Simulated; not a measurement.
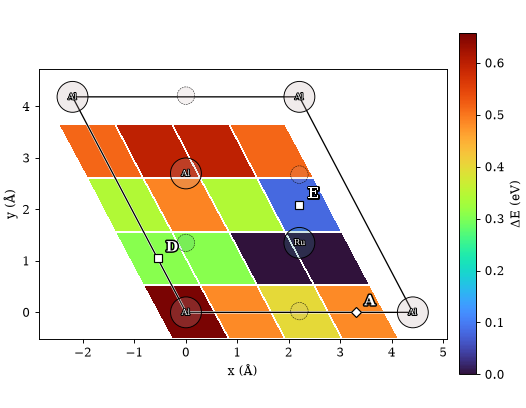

Si on an Al₂Ru(110) slab cut from the I4/mmm phase, its upper half relaxed before the scan (9 atoms of substrate and one adsorbate in a 1 × 1 cell). 
- Si is moved over the surface cell at a fixed height above a rigid substrate; the origin of the map has the adsorbate above Al7; the height is held at 2.50 Å.
- Places are given modulo a cell vector. The map is drawn in real space over the plane of the surface.
- Grid: 4 × 4 points; 10 points were computed and 6 follow by symmetry.
- Energies: eV, counted from the lowest grid point.
- The runs have no spin polarisation, so an open-shell adsorbate far from the surface lies too high. With one adsorbate in each 1 × 1 cell, its nearest image is 4.4 Å away, so neighbouring adsorbates interact. At a fixed height the lowest place need not be the adsorption site.
- The calculation used DFT PBE+D3(BJ), scalar-relativistic, plane waves, PAW. Settings: cutoff 420 eV, k-mesh 7×7×1, gaussian smearing 0.1 eV, no spin polarisation.

In the figure: one coloured cell a grid point, labelled circles for the atoms of the top layer and small ones for the second layer, the outline of one cell of the plane, lettered points.

Rank the lettered points by energy, lowest first.

Answer. E (0.082 eV), D (0.306 eV), A (0.483 eV).

PAW datasets: the set soft_1.

The run behind this (10 atoms in its input) needed 7.8 min (wall time) on one thread of Intel Xeon 6975P-C (Granite Rapids). Launch command: `dft run input.yaml --threads 1 --pin off --max-ram 3072MiB --backend cpu --events-out ev --progress --plain --runs-dir out`. The host was shared, so the time is rough. The program was a development build.
